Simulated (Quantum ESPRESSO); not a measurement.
# Collinear magnetic orders of NiSn with Quantum ESPRESSO, part 2 of 2

Does NiSn prefer parallel or opposed moments, or none?

Quantum ESPRESSO 7.5; PBEsol; plane waves with GBRV 1.5 PBEsol potentials, no spin-orbit coupling.

So far: Set-up; Run 1, typed as ferro ++; Start 2: antiferro q=(0,1/2,0) +−−+.

## (4) Run 3 (antiferro +−)

pw.in

```
&CONTROL
  calculation = 'scf'
  prefix = 'pwscf'
  outdir = './tmp'
  pseudo_dir = './pseudo'
  disk_io = 'nowf'
/
&SYSTEM
  ibrav = 0
  nat = 4
  ntyp = 3
  ecutwfc = 40
  ecutrho = 240
  nbnd = 58
  occupations = 'smearing'
  smearing = 'fd'
  degauss = 0.00367493
  nspin = 2
  starting_magnetization(1) = 0.0556
  starting_magnetization(2) = -0.0556
  starting_magnetization(3) = 0
/
&ELECTRONS
  conv_thr = 8d-09
  electron_maxstep = 150
  mixing_beta = 0.3
/
ATOMIC_SPECIES
Ni1    58.6934 ni_pbesol_v1.4.uspp.F.UPF
Ni2    58.6934 ni_pbesol_v1.4.uspp.F.UPF
Sn    118.7100 sn_pbesol_v1.4.uspp.F.UPF
CELL_PARAMETERS bohr
   7.6496113525    0.0000000000    0.0000000000
  -3.8248056762    6.6247577603    0.0000000000
   0.0000000000    0.0000000000    9.6810669365
ATOMIC_POSITIONS crystal
Ni1     0.0000000000    0.0000000000    0.0000000000
Ni2     0.0000000000    0.0000000000    0.5000000000
Sn      0.3333333333    0.6666666667    0.2500000000
Sn      0.6666666667    0.3333333333    0.7500000000
K_POINTS automatic
8 8 8 0 0 0
```

Command:

```console
OMP_NUM_THREADS=1 mpirun -n 4 pw.x -nk 4 -in pw.in > pw.out
```

The log of the run:

```text
     [... lines left out ...]
Program PWSCF v.7.5 starts
     [... lines left out ...]
     number of atoms/cell      =            4
     [... lines left out ...]
     number of electrons       =        64.00
     number of Kohn-Sham states=           58
     kinetic-energy cutoff     =      40.0000  Ry
     charge density cutoff     =     240.0000  Ry
     scf convergence threshold =      8.0E-09
     [... lines left out ...]
     12 Sym. Ops., with inversion, found
     [... lines left out ...]
     number of k points=    65  Fermi-Dirac smearing, width (Ry)=  0.0037
     [... lines left out ...]
     iteration # 16     ecut=    40.00 Ry     beta= 0.30
     [... lines left out ...]
     Magnetic moment per site  (integrated on atomic sphere of radius R)
     atom   1 (R=0.261)  charge= 16.8477  magn= -0.0000
     atom   2 (R=0.261)  charge= 16.8477  magn=  0.0000
     atom   3 (R=0.272)  charge= 11.3491  magn=  0.0000
     atom   4 (R=0.272)  charge= 11.3491  magn=  0.0000
     [... lines left out ...]
     the Fermi energy is    13.0771 ev
!    total energy              =   -1004.06232916 Ry
     estimated scf accuracy    <          2.8E-09 Ry
     smearing contrib. (-TS)   =      -0.00108601 Ry
     [... lines left out ...]
     total magnetization       =    -0.00 Bohr mag/cell
     absolute magnetization    =     0.00 Bohr mag/cell
     convergence has been achieved in  16 iterations
```

The job ended after 85 s (4 MPI ranks of Intel Xeon Platinum 8488C (Sapphire Rapids), shared host; peak memory 0.64 GiB; 5.6 min of CPU time).

The spin moment in the atom's sphere vanishes on all atoms.

Read from the output:

```
smearing term TS       : 0.01478 eV
magnetization          : 0 μB
absolute magnetization : 0 μB
final state            : non-magnetic
```

## (5) Run 4, typed as antiferro q=(0,1/2,1/2) +−+−

The cell is doubled to 8 atoms to hold this order.

pw.in

```
&CONTROL
  calculation = 'scf'
  prefix = 'pwscf'
  outdir = './tmp'
  pseudo_dir = './pseudo'
  disk_io = 'nowf'
/
&SYSTEM
  ibrav = 0
  nat = 8
  ntyp = 3
  ecutwfc = 40
  ecutrho = 240
  nbnd = 95
  occupations = 'smearing'
  smearing = 'fd'
  degauss = 0.00367493
  nspin = 2
  starting_magnetization(1) = 0.0556
  starting_magnetization(2) = -0.0556
  starting_magnetization(3) = 0
/
&ELECTRONS
  conv_thr = 1.6d-08
  electron_maxstep = 150
  mixing_beta = 0.3
/
ATOMIC_SPECIES
Ni1    58.6934 ni_pbesol_v1.4.uspp.F.UPF
Ni2    58.6934 ni_pbesol_v1.4.uspp.F.UPF
Sn    118.7100 sn_pbesol_v1.4.uspp.F.UPF
CELL_PARAMETERS bohr
   7.6496113525    0.0000000000    0.0000000000
  -7.6496113525   13.2495155206    0.0000000000
  -3.8248056762    6.6247577603    9.6810669365
ATOMIC_POSITIONS crystal
Ni1     0.0000000000    0.0000000000    0.0000000000
Ni2     0.0000000000    0.5000000000    0.0000000000
Ni1     0.0000000000    0.7500000000    0.5000000000
Ni2     0.0000000000    0.2500000000    0.5000000000
Sn      0.3333333333    0.2083333333    0.2500000000
Sn      0.3333333333    0.7083333333    0.2500000000
Sn      0.6666666667    0.7916666666    0.7500000000
Sn      0.6666666667    0.2916666666    0.7500000000
K_POINTS automatic
8 4 8 0 0 0
```

The log of the run:

```text
     [... lines left out ...]
Program PWSCF v.7.5 starts
     [... lines left out ...]
     number of atoms/cell      =            8
     [... lines left out ...]
     number of electrons       =       128.00
     number of Kohn-Sham states=           95
     kinetic-energy cutoff     =      40.0000  Ry
     charge density cutoff     =     240.0000  Ry
     scf convergence threshold =      1.6E-08
     [... lines left out ...]
      4 Sym. Ops. (no inversion) found ( 2 have fractional translation)
     [... lines left out ...]
     number of k points=    55  Fermi-Dirac smearing, width (Ry)=  0.0037
     [... lines left out ...]
     iteration # 18     ecut=    40.00 Ry     beta= 0.30
     [... lines left out ...]
     Magnetic moment per site  (integrated on atomic sphere of radius R)
     atom   1 (R=0.261)  charge= 16.8477  magn=  0.0001
     atom   2 (R=0.261)  charge= 16.8477  magn= -0.0001
     atom   3 (R=0.261)  charge= 16.8477  magn=  0.0001
     atom   4 (R=0.261)  charge= 16.8477  magn= -0.0001
     atom   5 (R=0.272)  charge= 11.3494  magn= -0.0000
     atom   6 (R=0.272)  charge= 11.3494  magn=  0.0000
     atom   7 (R=0.272)  charge= 11.3494  magn= -0.0000
     atom   8 (R=0.272)  charge= 11.3494  magn= -0.0000
     [... lines left out ...]
     the Fermi energy is    13.0771 ev
!    total energy              =   -2008.12465805 Ry
     estimated scf accuracy    <          4.0E-09 Ry
     smearing contrib. (-TS)   =      -0.00217208 Ry
     [... lines left out ...]
     total magnetization       =     0.00 Bohr mag/cell
     absolute magnetization    =     0.00 Bohr mag/cell
     convergence has been achieved in  18 iterations
```

Run time: 6.5 min. Hardware: 4 MPI ranks; peak memory 1.3 GiB.

Numbers from this step:

* smearing term TS: 0.02955 eV
* magnetization: 0 μB
* absolute magnetization: 0 μB
* final state: non-magnetic
* largest moment: 0 μB

## (6) Start 5: no spin polarisation

pw.in

```
&CONTROL
  calculation = 'scf'
  prefix = 'pwscf'
  outdir = './tmp'
  pseudo_dir = './pseudo'
  disk_io = 'nowf'
/
&SYSTEM
  ibrav = 0
  nat = 4
  ntyp = 2
  ecutwfc = 40
  ecutrho = 240
  nbnd = 58
  occupations = 'smearing'
  smearing = 'fd'
  degauss = 0.00367493
/
&ELECTRONS
  conv_thr = 8d-09
  electron_maxstep = 150
  mixing_beta = 0.3
/
ATOMIC_SPECIES
Ni     58.6934 ni_pbesol_v1.4.uspp.F.UPF
Sn    118.7100 sn_pbesol_v1.4.uspp.F.UPF
CELL_PARAMETERS bohr
   7.6496113525    0.0000000000    0.0000000000
  -3.8248056762    6.6247577603    0.0000000000
   0.0000000000    0.0000000000    9.6810669365
ATOMIC_POSITIONS crystal
Ni      0.0000000000    0.0000000000    0.0000000000
Ni      0.0000000000    0.0000000000    0.5000000000
Sn      0.3333333333    0.6666666667    0.2500000000
Sn      0.6666666667    0.3333333333    0.7500000000
K_POINTS automatic
8 8 8 0 0 0
```

The log of the run:

```text
     [... lines left out ...]
Program PWSCF v.7.5 starts
     [... lines left out ...]
     number of atoms/cell      =            4
     [... lines left out ...]
     number of electrons       =        64.00
     number of Kohn-Sham states=           58
     kinetic-energy cutoff     =      40.0000  Ry
     charge density cutoff     =     240.0000  Ry
     scf convergence threshold =      8.0E-09
     [... lines left out ...]
     24 Sym. Ops., with inversion, found (12 have fractional translation)
     [... lines left out ...]
     number of k points=    50  Fermi-Dirac smearing, width (Ry)=  0.0037
     [... lines left out ...]
     iteration # 15     ecut=    40.00 Ry     beta= 0.30
     [... lines left out ...]
     the Fermi energy is    13.0770 ev
!    total energy              =   -1004.06233562 Ry
     estimated scf accuracy    <          1.3E-09 Ry
     smearing contrib. (-TS)   =      -0.00108601 Ry
     [... lines left out ...]
     convergence has been achieved in  15 iterations
```

The job ended after 37 s (4 MPI ranks; peak memory 0.45 GiB; 2.4 min of CPU time).

Numbers from this step:

```yaml
smearing_term_ts: 0.01478 eV
final_state: non-magnetic (no spin polarisation)
```

## (7) An input with a fault

As a test, an input with a fault in it is run.

pw.in

```
&CONTROL
  calculation = 'scf'
  prefix = 'pwscf'
  outdir = './tmp'
  pseudo_dir = './pseudo'
  disk_io = 'nowf'
/
&SYSTEM
  ibrav = 0
  nat = 4
  ntyp = 2
  ecutwfc = 40
  ecutrho = 240
  nbnd = 59
  occupations = 'smearing'
  smearing = 'fd'
  degauss = 0.00367493
  nspin = 2
  starting_magnetization(1) = 0.0556
  starting_magnetization(2) = 0
/
&ELECTRONS
  conv_thr = 8d-09
  electron_maxstep = 50
  mixing_beta = 0.003
  mixing_ndim = 1
/
ATOMIC_SPECIES
Ni     58.6934 ni_pbesol_v1.4.uspp.F.UPF
Sn    118.7100 sn_pbesol_v1.4.uspp.F.UPF
CELL_PARAMETERS angstrom
   4.0480000000    0.0000000000    0.0000000000
  -2.0240000000    3.5056708345    0.0000000000
   0.0000000000    0.0000000000    5.1230000000
ATOMIC_POSITIONS crystal
Ni      0.0000000000    0.0000000000    0.0000000000
Ni      0.0000000000    0.0000000000    0.5000000000
Sn      0.3333333333    0.6666666667    0.2500000000
Sn      0.6666666667    0.3333333333    0.7500000000
K_POINTS automatic
8 8 8 0 0 0
```

The log of the run:

```text
     [... lines left out ...]
Program PWSCF v.7.5 starts
     [... lines left out ...]
     number of atoms/cell      =            4
     [... lines left out ...]
     number of electrons       =        64.00
     number of Kohn-Sham states=           59
     kinetic-energy cutoff     =      40.0000  Ry
     charge density cutoff     =     240.0000  Ry
     scf convergence threshold =      8.0E-09
     [... lines left out ...]
     24 Sym. Ops., with inversion, found (12 have fractional translation)
     [... lines left out ...]
     number of k points=    50  Fermi-Dirac smearing, width (Ry)=  0.0037
     [... lines left out ...]
     iteration # 50     ecut=    40.00 Ry     beta= 0.00
     [... lines left out ...]
     estimated scf accuracy    <       0.44956287 Ry
     total magnetization       =    -0.01 Bohr mag/cell
     absolute magnetization    =     0.06 Bohr mag/cell
     [... lines left out ...]
     convergence NOT achieved after  50 iterations: stopping
[key lines of the parts left out:]
total energy              =   -1004.18569153 Ry
```

Elapsed: 2.4 min, on 4 MPI ranks; peak memory 0.56 GiB.

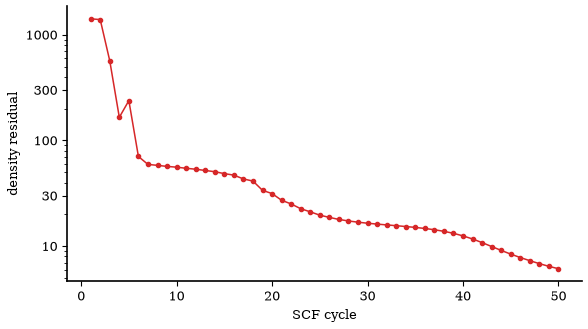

Residual by cycle in this run.

No converged result was reached; the numbers in the log don't describe the system.

After 50 cycles the residual stands at 6.1, against 19 at cycle 26 and a least value of 6.1. The cap of 50 cycles in the input ended the loop.

The fault put into the input: mixing far too weak.

## (8) The states side by side

An order is kept where moments of 0.15 μB or more survive with the typed signs; meshes match where a doubled cell samples the same k points as the first cell.

Orders:

```tsv
start	final state	typed order kept	energy over the lowest (meV a seeded atom)	largest site moment (μB)	net moment (μB a cell of the first run)	mesh matched	CPU time (s)
ferro ++	non-magnetic	no	0.04398	0	0	yes	259.8
antiferro q=(0,1/2,0) +--+	non-magnetic	no	0.04412	0	0	yes	1465
antiferro +-	non-magnetic	no	0.04396	0	0	yes	337.1
antiferro q=(0,1/2,1/2) +-+-	non-magnetic	no	0.04489	0	0	yes	1569
no spin polarisation	non-magnetic	-	0	0	0	yes	145.6
```

## (9) Outcome

```
lowest state found  : non-magnetic (from ferro ++, antiferro q=(0,1/2,0) +--+, antiferro +-, antiferro q=(0,1/2,1/2) +-+- and no spin polarisation)
largest site moment : 0 μB
```

What this shows: The lowest state carries no moment, and no start kept one. Only these 5 starts were compared; other wavevectors, canted and longer-period orders were not.

[Logs and program files are shortened in this print: banners, set-up blocks, solver, clock and traceback lines can be left out without a mark of their own.]

[Logs are printed without paths, hosts, clocks, repeated set-up lines and the standing remarks that a program may print on its own settings, such as how far it seeks lower states.]

[Hosts, paths, dates, database ids (printed as entryN), source tags and the programs' standing remarks are cut or masked in the printed files.]

[Where a cell is said to come from a database of computed structures, the database is the Materials Project.]
